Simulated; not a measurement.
# AlCo3: debugging inputs

Aim, for AlCo3: alter the input in ways that users do by mistake, and trace each outcome to its cause.

Method: DFT PBEsol, scalar-relativistic, plane waves, PAW.

2 further runs of the same task are left out: 1 that didn't finish, 1 set aside as unsound or not needed. Runs told in other sessions of the task aren't counted.

### Step 1. The structure to begin with

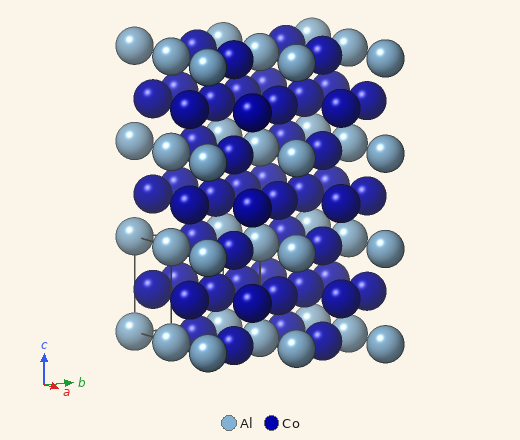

Start, viewed slightly off an axis; aluminium light blue, cobalt blue. 2×2×3 cells are drawn. Atoms on the faces are drawn again on the opposite ones.

Structure file:

```
Al Co
1.0
     3.57495    0.00000    0.00000
     0.00000    3.57495    0.00000
     0.00000    0.00000    3.57495
Al Co
1 3
Direct
  0.00000 0.00000 0.00000
  0.50000 0.50000 0.00000
  0.50000 0.00000 0.50000
  0.00000 0.50000 0.50000
```

Source of the structure: the Materials Project (structure only). It is taken as it stands there.

### Step 2. The base run, which the others are set against

The input, input.yaml:

```yaml
crystal:
  lattice:
    - [3.574948, 0.0, 0.0]
    - [0.0, 3.574948, 0.0]
    - [0.0, 0.0, 3.574948]
  atoms:
    - { symbol: Al, position: [0.0, 0.0, 0.0] }
    - { symbol: Co, position: [0.5, 0.5, 0.0], spin: 1.46 }
    - { symbol: Co, position: [0.5, 0.0, 0.5], spin: 1.46 }
    - { symbol: Co, position: [0.0, 0.5, 0.5], spin: 1.46 }
basis:
  ecutwfc: 420
kpoints:
  mp_grid: { grid: [12, 12, 12] }
hamiltonian:
  xc: pbesol
scf:
  occupations: { method: gaussian, width: 0.1 }
output:
  forces: true
  stress: true
  eigenvalues: true
  populations: true
magnetization:
  spin_polarized: true
```

Its results, from an earlier run: -3951.0459 eV/atom at zero smearing, pressure -7.41 GPa, largest force 0.000 eV/Å, no gap on the mesh, site moments Al -0.06, Co +1.35 (×3) μB, in 14 SCF cycles and 12 s.

Besides its fault, a trial may differ from the base in small things (no populations, a cap on cycles, a coarser mesh, a wider smearing) that keep it short.

### Step 3. Trial 1: an altered input

The input, input.yaml:

```yaml
crystal:
  lattice:
    - [3.574948, 0.0, 0.0]
    - [0.0, 3.574948, 0.0]
    - [0.0, 0.0, 3.574948]
  atoms:
    - { symbol: Al, position: [0.0, 0.0, 0.0] }
    - { symbol: Co, position: [0.5, 0.5, 0.0], spin: 1.48 }
    - { symbol: Co, position: [0.5, 0.0, 0.5], spin: 1.48 }
    - { symbol: Co, position: [0.0, 0.5, 0.5], spin: 1.48 }
basis:
  ecutwfc: 420
kpoints:
  mp_grid: { grid: [1, 1, 1] }
hamiltonian:
  xc: pbesol
scf:
  occupations: { method: gaussian, width: 0.1 }
output:
  forces: true
  stress: true
  eigenvalues: true
  populations: true
magnetization:
  spin_polarized: true
```

The run is started by

```
$ dft run input.yaml --threads 1 --pin off --max-ram 2560MiB --backend cpu --events-out ev --progress --plain --runs-dir out
```

Output (excerpt; [...] marks lines left out):

```text
Warning: RAYON_NUM_THREADS=1 ignored (pool sized by the plan → 1); use --threads N
[...]
Pseudopotentials: kind: paw
Pseudopotential: Al, paw, valence charge 3, recommended cutoff 420 eV (normal), Al.paw
Pseudopotential: Co, paw, valence charge 17, recommended cutoff 420 eV (normal), Co.paw
Functional definition: PBEsol
[...]
Crystal: 4 atoms, lattice volume = 45.689 Å³
Basis set: ecut = 420 eV, 895 PW (Γ), exchange–correlation on 48×48×48 points (8 copies of the dense FFT grid, shifted against one another)
Bands: 36, of which v1, the nominal top of the filled ones, is band 27 counted from 1 (26 counted from 0)
Symmetry: 48 space group operations
Space group: Pm-3m (ITA 221), of the structure as read, at distance tolerance 3.6e-5 Å
Magnetic group: BNS 221.92 (UNI 1594), of the structure as read, at distance tolerance 3.6e-5 Å
k-points: 1
[...]
Starting moments: Σ|m| = 4.44 μB on 3 of 4 sites
[...]
SCF iter   1: F=—  HF=-15799.061394 eV  |F-HF|=—  |Δ(HF+E_count)|=         —  Δρ=2.53e-1 (↑8.44e-2 ↓2.53e-1)  dr2=1.00e1  dr2_m=1.13e1  M=8.000 μB ∫|m|=8.079 μB  β_m=0.30  ethr=3.10e-3  ⟨swp⟩=6.5  Hψ=238  notcnv=0  defer=1
[...]
spin=Collinear: Resta preconditioning applied to the charge; magnetization (m = ρ↑ − ρ↓) channel mixes plain (no charge-response kernel on spin).
[...]
spin=Collinear: Kerker preconditioning applied to the charge; magnetization (m = ρ↑ − ρ↓) channel mixes plain (no charge-response kernel on spin).
[...]
SCF iter  23: F=-15798.649224 eV  HF=-15798.649224 eV  |F-HF|=7.40e-9  |Δ(HF+E_count)|=   3.01e-8  Δρ=2.39e-6 (↑2.29e-6 ↓2.39e-6)  dr2=7.59e-9  dr2_m=2.97e-11  M=8.000 μB ∫|m|=8.013 μB  ethr=1.81e-10  ⟨swp⟩=8.0  Hψ=313  notcnv=0
[...]
SCF converged after 23 iterations
Magnetization: 8.0000 μB (31.0000 up, 23.0000 down)
Absolute magnetization: 8.0132 μB (∫|ρ↑−ρ↓|, with the PAW one-centre terms)
Spin contamination: 0.0107 ħ² per cell (⟨S²⟩ above its minimum at these occupations)
Per-site moments (μB) at R_I (Å): [(0.6471133082835384, 1.0427463639405803), (1.9768815165021778, 1.0427463639405803), (1.9768815165021758, 1.0427463639405803), (1.9768815165021778, 1.0427463639405803)]
Free energy (F): -15798.649224 eV
[...]
E sigma→0 (E₀):  -15798.621015 eV
Entropy (-TS):   -0.056419 eV (-14.105 meV/atom)
Fermi energy:    17.033802 eV
[...]
--- Forces (eV/Å), atoms counted from 1 ---
  atom   1  Al    -0.00000000     0.00000000     0.00000000
  atom   2  Co    -0.00000000    -0.00000000    -0.00000000
  atom   3  Co    -0.00000000     0.00000000     0.00000000
  atom   4  Co    -0.00000000    -0.00000000    -0.00000000
[...]
--- Stress (GPa, compression-positive) ---
        6.753301      -0.000000       0.000000
       -0.000000       6.753301       0.000000
        0.000000      -0.000000       6.753301
  P = ⅓ Tr σ = 6.7533 GPa (67.533 kbar)
--- Band table (eV) ---
[...]
--- Löwdin populations: 4 sites ---
  site symbol       q [e]    m [muB]
     0     Al      3.3177     2.6554
     1     Co     16.7077     1.6812
     2     Co     16.7077     1.6812
     3     Co     16.7077     1.6812
  spilling = 0.010356 (of n_electrons = 54.000000)
```

Wall time 0.97 s (1 thread of Intel Xeon 6975P-C (Granite Rapids), shared host); peak memory 0.34 GiB.

**Diagnosis.** The run finishes without an error. The fault is one k-point for a metal. One point can't sample a Fermi surface. It gives an energy at zero smearing 1.39 eV per atom above the sound run's, a pressure of 6.8 GPa against -7.4 and site moments Al +0.65, Co +1.98 (×3) μB against Al -0.06, Co +1.35 (×3). The cure is a converged mesh.

### Step 4. Trial 2

The input, input.yaml:

```yaml
crystal:
  lattice:
    - [6.7556753222, 0.0, 0.0]
    - [0.0, 6.7556753222, 0.0]
    - [0.0, 0.0, 6.7556753222]
  atoms:
    - { symbol: Al, position: [0.0, 0.0, 0.0] }
    - { symbol: Co, position: [0.5, 0.5, 0.0], spin: 1.48 }
    - { symbol: Co, position: [0.5, 0.0, 0.5], spin: 1.48 }
    - { symbol: Co, position: [0.0, 0.5, 0.5], spin: 1.48 }
basis:
  ecutwfc: 420
kpoints:
  mp_grid: { grid: [4, 4, 4] }
hamiltonian:
  xc: pbesol
scf:
  occupations: { method: gaussian, width: 0.1 }
  max_iter: 87
output:
  forces: true
  stress: true
  eigenvalues: true
  populations: true
magnetization:
  spin_polarized: true
```

The run is started by

```
$ dft run input.yaml --threads 1 --pin off --max-ram 2560MiB --backend cpu --events-out ev --progress --plain --runs-dir out
```

Output:

```text
Warning: RAYON_NUM_THREADS=1 ignored (pool sized by the plan → 1); use --threads N
Engine: dft, x86_64-unknown-linux-gnu
Pseudopotentials: kind: paw
Pseudopotential: Al, paw, valence charge 3, recommended cutoff 420 eV (normal), Al.paw
Pseudopotential: Co, paw, valence charge 17, recommended cutoff 420 eV (normal), Co.paw
Functional definition: PBEsol
  exchange = pbesol_x
  correlation = pbesol_c
Crystal: 4 atoms, lattice volume = 308.323 Å³
Basis set: ecut = 420 eV, 6031 PW (Γ), exchange–correlation on 96×96×96 points (8 copies of the dense FFT grid, shifted against one another)
Bands: 36, of which v1, the nominal top of the filled ones, is band 27 counted from 1 (26 counted from 0)
Symmetry: 48 space group operations
Space group: Pm-3m (ITA 221), of the structure as read, at distance tolerance 6.8e-5 Å
Magnetic group: BNS 221.92 (UNI 1594), of the structure as read, at distance tolerance 6.8e-5 Å
k-points: 10 of 64
Non-local potential: Al, projectors of the file, l = 0: 2, l = 1: 2, l = 2: 1
Non-local potential: Co, projectors of the file, l = 0: 3, l = 1: 2, l = 2: 3, l = 3: 1
PAW form: soft (Blöchl's): semilocal exchange-correlation on the pseudo side does not see the compensation charge
PAW frozen core: Al, regenerated for the run's functional, and the local potential with it (the file was generated under x = pbe(κ = 0.804, μ = 0.2195149727645171), c = pbe(β = 0.06672455060314922))
PAW frozen core: Co, regenerated for the run's functional, and the local potential with it (the file was generated under x = pbe(κ = 0.804, μ = 0.2195149727645171), c = pbe(β = 0.06672455060314922))
PAW one-centre angular grid: Al, 110 points (default); XC on 64 Gauss nodes
PAW one-centre angular grid: Co, 590 points (default); XC on 64 Gauss nodes
Starting moments: Σ|m| = 4.44 μB on 3 of 4 sites
Initial wavefunctions: pseudopotential atomic-orbital guess
Functional: x = pbesol(κ = 0.804, μ = 0.12345679012345678), c = pbesol(β = 0.046)
SCF iter   1: F=—  HF=-15782.684282 eV  |F-HF|=—  |Δ(HF+E_count)|=         —  Δρ=7.12e-2 (↑7.12e-2 ↓2.34e-2)  dr2=8.01e0  dr2_m=6.05e0  M=7.775 μB ∫|m|=7.804 μB  β_m=0.30  ethr=3.10e-3  ⟨swp⟩=5.9  Hψ=2704  notcnv=0
Mixer restart at iter 1: flushing history
preconditioner: auto → none  [metal: Δε(μ)=0.002 eV  Ē_g=2.854 eV  σ=0.100 eV  W_gap=0.01  n_scr=32 (ndim 8)  ℏωp=11.6 eV  f_vac=0.244  D(μ)=70.82/eV (n_scr^D=1364)  sad-step TF]
SCF iter   2: F=—  HF=-15783.851936 eV  |F-HF|=—  |Δ(HF+E_count)|=         —  Δρ=3.85e-2 (↑3.85e-2 ↓3.78e-2)  dr2=1.75e0  dr2_m=3.74e0  M=7.984 μB ∫|m|=8.088 μB  β_m=0.30  ethr=3.10e-3  ⟨swp⟩=3.8  Hψ=1561  notcnv=0  defer=20
Mixer restart at iter 2: flushing history
SCF iter   3: F=—  HF=-15784.064582 eV  |F-HF|=—  |Δ(HF+E_count)|=   2.13e-1  Δρ=3.70e-2 (↑2.24e-2 ↓3.70e-2)  dr2=3.54e-1  dr2_m=2.25e0  M=7.997 μB ∫|m|=8.284 μB  β_m=0.61  ethr=3.10e-3  ⟨swp⟩=3.1  Hψ=1340  notcnv=0  defer=20
SCF iter   4: F=—  HF=-15784.934385 eV  |F-HF|=—  |Δ(HF+E_count)|=   8.70e-1  Δρ=2.86e-2 (↑2.51e-2 ↓2.86e-2)  dr2=6.31e0  dr2_m=1.24e-2  M=7.840 μB ∫|m|=7.982 μB  β_m=0.47  ethr=6.56e-4  ⟨swp⟩=3.4  Hψ=1807  notcnv=0  defer=18
SCF iter   5: F=—  HF=-15784.504692 eV  |F-HF|=—  |Δ(HF+E_count)|=   4.30e-1  Δρ=9.49e-3 (↑4.16e-3 ↓9.49e-3)  dr2=5.14e-1  dr2_m=2.16e-2  M=8.037 μB ∫|m|=8.662 μB  β_m=0.43  ethr=6.56e-4  ⟨swp⟩=3.5  Hψ=1992  notcnv=0  defer=24
SCF iter   6: F=—  HF=-15784.449260 eV  |F-HF|=—  |Δ(HF+E_count)|=   5.54e-2  Δρ=1.34e-3 (↑6.79e-4 ↓1.34e-3)  dr2=1.02e-2  dr2_m=9.73e-4  M=8.000 μB ∫|m|=8.457 μB  β_m=0.41  ethr=6.56e-4  ⟨swp⟩=3.5  Hψ=1297  notcnv=0  defer=12
SCF iter   7: F=—  HF=-15784.447592 eV  |F-HF|=—  |Δ(HF+E_count)|=   1.67e-3  Δρ=1.04e-3 (↑2.47e-4 ↓1.04e-3)  dr2=8.65e-4  dr2_m=7.24e-4  M=8.000 μB ∫|m|=8.495 μB  β_m=0.68  ethr=1.89e-5  ⟨swp⟩=2.2  Hψ=1152  notcnv=0  defer=12
SCF iter   8: F=—  HF=-15784.451241 eV  |F-HF|=—  |Δ(HF+E_count)|=   3.65e-3  Δρ=5.41e-4 (↑1.41e-4 ↓5.41e-4)  dr2=1.53e-3  dr2_m=2.71e-4  M=8.000 μB ∫|m|=8.523 μB  β_m=0.84  ethr=1.60e-6  ⟨swp⟩=2.1  Hψ=1124  notcnv=0  defer=12
[... 8 lines left out ...]
SCF 1 converged in 16 iterations: F = -15784.452174 eV  dr2 = 4.92e-10
Symmetry: 8 space group operations
k-points: 18 of 64
Initial density: read from a saved state, or passed on in memory by an earlier SCF of this step, an earlier step, the calling program or the single point that the run made first
Starting moments: Σ|m| = 4.44 μB on 3 of 4 sites; this step starts from the density that it was given
Initial wavefunctions: those read from a saved state, or passed on in memory by an earlier step or the calling program
[... 2 lines left out ...]
preconditioner: auto → Kerker (q_TF=auto, 2.041 Å⁻¹)  [metal: Δε(μ)=0.033 eV  Ē_g=2.827 eV  σ=0.100 eV  W_gap=0.18  n_scr=32 (ndim 8)  ℏωp=11.6 eV  f_vac=0.138  D(μ)=25.84/eV (n_scr^D=304)]
spin=Collinear: Kerker preconditioning applied to the charge; magnetization (m = ρ↑ − ρ↓) channel mixes plain (no charge-response kernel on spin).
[... 9 lines left out ...]
SCF 2 converged in 10 iterations: F = -15784.631568 eV  dr2 = 2.39e-8
[... 2 lines left out ...]
preconditioner: auto → Kerker (q_TF=auto, 2.041 Å⁻¹)  [metal: Δε(μ)=0.018 eV  Ē_g=2.791 eV  σ=0.100 eV  W_gap=0.10  n_scr=32 (ndim 8)  ℏωp=11.6 eV  f_vac=0.142  D(μ)=17.05/eV (n_scr^D=170)]
spin=Collinear: Kerker preconditioning applied to the charge; magnetization (m = ρ↑ − ρ↓) channel mixes plain (no charge-response kernel on spin).
[... 3 lines left out ...]
SCF 3 converged in 4 iterations: F = -15784.631568 eV  dr2 = 9.57e-9
Symmetry: 2 space group operations
k-points: 36 of 64
[... 2 lines left out ...]
spin=Collinear: Kerker preconditioning applied to the charge; magnetization (m = ρ↑ − ρ↓) channel mixes plain (no charge-response kernel on spin).
[... 9 lines left out ...]
SCF 4 converged in 10 iterations: F = -15784.717099 eV  dr2 = 2.39e-8
[... 2 lines left out ...]
preconditioner: auto → Kerker (q_TF=auto, 2.041 Å⁻¹)  [metal: Δε(μ)=0.002 eV  Ē_g=2.787 eV  σ=0.100 eV  W_gap=0.01  n_scr=32 (ndim 8)  ℏωp=11.6 eV  f_vac=0.142  D(μ)=14.02/eV (n_scr^D=122)]
spin=Collinear: Kerker preconditioning applied to the charge; magnetization (m = ρ↑ − ρ↓) channel mixes plain (no charge-response kernel on spin).
[... 2 lines left out ...]
SCF iter   4: F=-15784.717099 eV  HF=-15784.717099 eV  |F-HF|=3.40e-9  |Δ(HF+E_count)|=   1.46e-8  Δρ=3.01e-6 (↑4.74e-7 ↓3.01e-6)  dr2=8.37e-9  dr2_m=6.25e-9  M=7.956 μB ∫|m|=8.458 μB  ethr=4.43e-11  ⟨swp⟩=1.7  Hψ=7648  notcnv=0
SCF 5 converged in 4 iterations: F = -15784.717099 eV  dr2 = 8.37e-9
Symmetry: 12 space group operations
k-points: 13 of 64
iter 1 solved again at ethr=1.85e-10 eV; its pass at ethr=1.85e-6 eV (dr2=3.45e-7 eV) is discarded
SCF iter   1: F=—  HF=-15784.452174 eV  |F-HF|=—  |Δ(HF+E_count)|=         —  Δρ=5.46e-7 (↑5.21e-8 ↓5.46e-7)  dr2=4.71e-10  dr2_m=1.92e-10  M=8.000 μB ∫|m|=8.525 μB  ethr=1.85e-10  ⟨swp⟩=1.8  Hψ=9281  notcnv=0
eigensolver tolerance schedule: the retry pair's looser diagonalisation over-reported the residual by 809.61 of it (diagonalisation noise at 0.39 of the residual, at the tolerance the schedule requests for it); recorded, not acted on — ethr = c·dr2/N_el stays at c = 1.0e-1
spin=Collinear: Kerker preconditioning applied to the charge; magnetization (m = ρ↑ − ρ↓) channel mixes plain (no charge-response kernel on spin).
SCF iter   2: F=—  HF=-15784.699037 eV  |F-HF|=—  |Δ(HF+E_count)|=   2.47e-1  Δρ=3.31e-3 (↑3.31e-3 ↓1.40e-3)  dr2=3.32e-2  dr2_m=3.46e-3  M=7.993 μB ∫|m|=8.534 μB  ethr=3.78e-6  ⟨swp⟩=1.0  Hψ=4863  notcnv=0
SCF iter   3: F=—  HF=-15784.705688 eV  |F-HF|=—  |Δ(HF+E_count)|=   6.65e-3  Δρ=2.05e-3 (↑1.04e-3 ↓2.05e-3)  dr2=1.61e-2  dr2_m=1.02e-3  M=7.924 μB ∫|m|=8.409 μB  ethr=1.85e-6  ⟨swp⟩=1.0  Hψ=3177  notcnv=0
SCF iter   4: F=—  HF=-15784.702920 eV  |F-HF|=—  |Δ(HF+E_count)|=   2.77e-3  Δρ=9.27e-4 (↑2.18e-4 ↓9.27e-4)  dr2=2.61e-3  dr2_m=3.94e-4  M=7.966 μB ∫|m|=8.480 μB  ethr=1.85e-6  ⟨swp⟩=1.0  Hψ=2456  notcnv=0
an SCF from an earlier converged SCF that another search, or another magnetic order, replaced, along what its orbitals showed of its open shells (or to have them read), with 36 of the crystal's symmetry operations given up (13 k-points in place of 10), reached no lower state that the run goes on to. This is no proof of a minimum
iter 1 solved again at ethr=2.31e-11 eV; its pass at ethr=1.85e-6 eV (dr2=1.25e-8 eV) is discarded
SCF iter   1: F=—  HF=-15784.717099 eV  |F-HF|=—  |Δ(HF+E_count)|=         —  Δρ=3.01e-6 (↑4.71e-7 ↓3.01e-6)  dr2=8.39e-9  dr2_m=6.25e-9  M=7.956 μB ∫|m|=8.458 μB  ethr=2.31e-11  ⟨swp⟩=1.0  Hψ=27064  notcnv=0
preconditioner: auto → Kerker (q_TF=auto, 2.041 Å⁻¹)  [metal: Δε(μ)=0.002 eV  Ē_g=2.787 eV  σ=0.100 eV  W_gap=0.01  n_scr=32 (ndim 8)  ℏωp=11.6 eV  f_vac=0.142  D(μ)=14.03/eV (n_scr^D=122)]
spin=Collinear: Kerker preconditioning applied to the charge; magnetization (m = ρ↑ − ρ↓) channel mixes plain (no charge-response kernel on spin).
SCF iter   2: F=—  HF=-15784.786787 eV  |F-HF|=—  |Δ(HF+E_count)|=   6.97e-2  Δρ=4.02e-2 (↑1.25e-3 ↓4.02e-2)  dr2=5.83e0  dr2_m=1.09e0  M=7.984 μB ∫|m|=8.528 μB  ethr=1.85e-6  ⟨swp⟩=1.0  Hψ=13442  notcnv=0
SCF iter   3: F=—  HF=-15784.721777 eV  |F-HF|=—  |Δ(HF+E_count)|=   6.50e-2  Δρ=1.38e-2 (↑6.09e-4 ↓1.38e-2)  dr2=6.45e-1  dr2_m=1.25e-1  M=7.959 μB ∫|m|=8.462 μB  ethr=1.85e-6  ⟨swp⟩=1.0  Hψ=7954  notcnv=0
an SCF along what the orbitals of the run's state read of its open shells (or to have them read: on a GPU, or by another smearing), with 46 of the crystal's symmetry operations given up (36 k-points in place of 10), reached no lower state that the run goes on to. This is no proof of a minimum
SCF converged after 4 iterations
Stability not told: the SCF's own minimisation came to no verdict on its close; the lowest value that the minimisation read is 1.8e-2 (residual 1.5e-2): no lower mode is shown, and none is ruled out
Magnetization: 7.9564 μB (30.9782 up, 23.0218 down)
Absolute magnetization: 8.4576 μB (∫|ρ↑−ρ↓|, with the PAW one-centre terms)
Spin contamination: 0.1303 ħ² per cell (⟨S²⟩ above its minimum at these occupations)
Per-site moments (μB) at R_I (Å): [(-0.18455218863644424, 1.9705058306266718), (2.7057106870620706, 1.9705058306266718), (2.7317845038247563, 1.9705058306266718), (2.7213154246253297, 1.9705058306266718)]
Free energy (F): -15784.717099 eV
Harris-Foulkes:  -15784.717099 eV  (|F-HF|=3.40e-9)
Internal energy: -15784.646973 eV  (E = F + TS)
E sigma→0 (E₀):  -15784.682036 eV
Entropy (-TS):   -0.070125 eV (-17.531 meV/atom)
Fermi energy:    -0.769451 eV
--- Per-component energies (eV) ---
  E_band       = -1693.706805
  E_kinetic    = 1347.426682
  E_local      = -16113.031541  (includes V_loc(G=0)·N_el)
  E_nonlocal   = 1430.600439
  E_hartree    = 6881.489410
  E_xc         = -481.143252
  E_vxc        = -600.368894  (∫ρ·V_xc dr)
  E_paw        = -4935.224118  (= ΣΔE_a)
  E_vpaw       = -1521.314768  (= ΣTr[D̂ρ^β])
  E_aug_tail   = 0.000170  (compensation charges beyond the density's cutoff)
  E_ewald      = -3915.349159
  E_core_change = 0.584397  (= ΣΔE_core)
  E_smearing   = -0.070125  (= −TS)
  E_closure    = -0.000000  (closes the sum)
  Σ components = -15784.717099   (vs F -15784.717099, Δ=0.00e0)
--- Forces (eV/Å), atoms counted from 1 ---
  atom   1  Al     0.00000000     0.00000000     0.00000000
  atom   2  Co     0.00000000     0.00000000     0.00000000
  atom   3  Co     0.00000000     0.00000000     0.00000000
  atom   4  Co     0.00000000     0.00000000     0.00000000
  max |Σ_I F_I| component: 0.00e0 eV/Å
--- Stress (GPa, compression-positive) ---
       -2.202744      -0.000877      -0.001045
       -0.000882      -2.263709      -0.014990
       -0.000933      -0.015004      -2.134056
  P = ⅓ Tr σ = -2.2002 GPa (-22.002 kbar)
--- Band table (eV; the first three rows and the last of 72) ---
  k-point 0 ↑: bands = ["-96.3859", "-96.3607", "-96.3489", "-59.8865", "-59.8675", "-59.8534", "-59.8370", "-59.8192", "-59.8180", "-59.8139", "-59.7890", "-59.7762", "-5.0438", "-3.4828", "-3.4793", "-3.4754", "-3.4350", "-3.4313", "-3.4035", "-2.8093", "-2.7960", "-2.7328", "-2.5375", "-2.4629", "-2.4550", "-2.4504", "-2.4389", "-2.4213", "-2.3321", "-0.9143", "-0.8977", "0.0135", "0.0148", "0.0159", "2.2589", "2.2611"]
  k-point 1 ↑: bands = ["-96.3859", "-96.3607", "-96.3489", "-59.8865", "-59.8675", "-59.8534", "-59.8370", "-59.8192", "-59.8180", "-59.8139", "-59.7890", "-59.7762", "-5.0080", "-3.4760", "-3.4736", "-3.4715", "-3.4382", "-3.4317", "-3.4159", "-2.8085", "-2.7964", "-2.7333", "-2.5166", "-2.4621", "-2.4587", "-2.4543", "-2.4388", "-2.4275", "-2.3589", "-1.3362", "-0.8712", "0.1313", "0.1322", "0.5548", "2.0652", "2.0702"]
  k-point 2 ↑: bands = ["-96.3859", "-96.3607", "-96.3489", "-59.8865", "-59.8675", "-59.8534", "-59.8370", "-59.8192", "-59.8180", "-59.8140", "-59.7890", "-59.7762", "-4.9699", "-3.4760", "-3.4652", "-3.4526", "-3.4442", "-3.4381", "-3.4315", "-2.8077", "-2.7967", "-2.7343", "-2.4875", "-2.4618", "-2.4613", "-2.4584", "-2.4415", "-2.4334", "-2.4031", "-1.5827", "-0.8247", "0.2810", "0.2816", "0.7988", "1.7772", "1.7858"]
  k-point 35 ↓: bands = ["-93.7830", "-93.7731", "-93.7697", "-57.3142", "-57.3046", "-57.2999", "-57.2669", "-57.2662", "-57.2651", "-57.2612", "-57.2473", "-57.2434", "-5.0940", "-1.1098", "-1.0572", "-1.0407", "-1.0053", "-1.0018", "-1.0002", "-0.9517", "-0.9495", "-0.8342", "-0.7889", "-0.6033", "-0.5051", "-0.4968", "-0.4926", "-0.4779", "-0.1120", "-0.0959", "-0.0596", "-0.0017", "0.0317", "0.0700", "1.0388", "3.1086"]
--- Löwdin populations: 4 sites ---
  site symbol       q [e]    m [muB]
     0     Al      2.9145    -0.3218
     1     Co     16.9883     2.7531
     2     Co     16.9551     2.7935
     3     Co     16.9686     2.7774
  spilling = 0.003212 (of n_electrons = 54.000000)
```

Wall time 8.5 min (1 thread of Intel Xeon 6975P-C (Granite Rapids), shared host); peak memory 1.7 GiB.

What went wrong: The run ends without an error, yet its numbers are not those of the crystal and state that were meant. The fault is lattice vectors in bohr read as angstrom. Every length is 1.89 times too long, so the atoms are nearly free. It gives an energy at zero smearing 4.88 eV per atom above the sound run's, a pressure of -2.2 GPa against -7.4 and site moments Al -0.18, Co +2.71, Co +2.73 μB against Al -0.06, Co +1.35 (×3). The cure is the vectors in angstrom.

[end of part 1 of 2]
